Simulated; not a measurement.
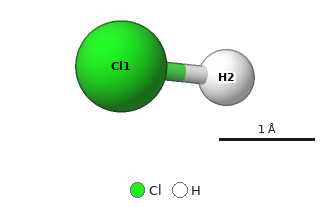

The structure (ball-and-stick view, seen at a tilt; atoms are numbered from 1 in the order of the input). Bond lengths as drawn: Cl–H 1.29 Å.

Single-point calculation of HCl

System: HCl.
Method: RHF-CCSD(T), frozen core/def2-SVP.

The geometry is one partner of a complex, in the basis of both. The input adds 5 ghost centres (basis functions without nuclei or electrons, not drawn) at the places of a partner molecule, so the energy is that in the basis of the pair. The geometry comes from this level: PBE0-D4/def2-TZVP.

Input file:
```yaml
crystal:
  periodic: [false, false, false]
  atoms:
    - {symbol: Cl, position_ang: [0.563504, 0.049636, -2.855951]}
    - {symbol: H, position_ang: [-0.060941, -0.713790, -2.030606]}
basis:
  gaussian:
    orbitals: def2-SVP
    ghost_atoms:
      - {symbol: Si, position_ang: [-0.039332, 0.250017, 1.033995]}
      - {symbol: Cl, position_ang: [-0.905332, -1.423645, 0.179479]}
      - {symbol: H, position_ang: [-0.357316, 0.219832, 2.478679]}
      - {symbol: H, position_ang: [-0.620630, 1.444982, 0.385784]}
      - {symbol: H, position_ang: [1.419945, 0.173067, 0.808722]}
correlation: {method: ccsd_t}
```

Machine: 4 threads of Intel Xeon @ 2.50GHz, 31 GiB of memory available, shared host.

Command:
```bash
dft run in.yaml --threads 4 --pin off --events-out ev --progress --plain --max-ram 9574MiB
```

The program's output:
```
Functional definition: HF
  name "HF"
  cite "Fock, Z. Phys. 61, 126 (1930) doi:10.1007/BF01340294"
  parent pbe
  exchange = exact_x
  correlation = 0
562 factors; integrals over basis functions are off by at most 1.9e-3 eV
mean field evaluation 1: about -12515.1786 eV, gradient 1.1e1 eV
mean field evaluation 2: about -12515.1790 eV, gradient 1.1e1 eV
mean field evaluation 4: about -12515.5912 eV, gradient 8.5e-1 eV
mean field evaluation 8: about -12515.5953 eV, gradient 1.6e-4 eV
mean field -12515.59532693 eV, -459.9396448894 hartree, gradient 1.5e-6 eV, S^2 0.000000; 0 other end points of the search recorded, 0 dependent functions left out
5 core orbitals not correlated: weight in the atoms' cores, before any rotation towards them, 1.000 or more for the frozen orbitals, at most 0.000 for the correlated occupied ones
reference -12515.59532693 eV, -459.9396448894 hartree; 4, 4 occupied and 65, 65 virtual orbitals, 562 factors
second order -3.96670092 eV of doubles, -0.00000000 eV of singles
cycle   1  -4.32223622 eV  change   -3.6e-1 eV  update   3.3e-2
cycle   2  -4.41495338 eV  change   -9.3e-2 eV  update   1.0e-2
cycle   3  -4.42012856 eV  change   -5.2e-3 eV  update   1.9e-3
cycle   4  -4.42027222 eV  change   -1.4e-4 eV  update   3.8e-4
cycle   5  -4.42019015 eV  change    8.2e-5 eV  update   9.5e-5
cycle   6  -4.42017235 eV  change    1.8e-5 eV  update   2.6e-5
cycle   7  -4.42017346 eV  change   -1.1e-6 eV  update   6.9e-6
perturbative correction -0.06276704 eV, -0.0023066462 hartree
Total energy: -12520.07826743 eV, -460.1043899142 hartree
```

Key numbers:

```json
{"quantity": "outcome", "value": "converged"}
{"quantity": "total energy", "value": "−12520.0783 eV"}
{"quantity": "mean-field energy", "value": "−12515.5953 eV"}
{"quantity": "CCSD correlation", "value": "−4.4202 eV"}
{"quantity": "(T) correction", "value": "−0.0628 eV"}
{"quantity": "T1 diagnostic", "value": "0.005"}
{"quantity": "SCF solution under orbital rotations", "value": "stable"}
{"quantity": "peak memory", "value": "0.46 GiB"}
```

Cost: the CCSD(T)/def2-SVP run behind this (2 atoms in its input) took 0.45 s of wall time on 4 threads of Intel Xeon Platinum 8259CL. The machine was shared with other jobs. The program was a development build.
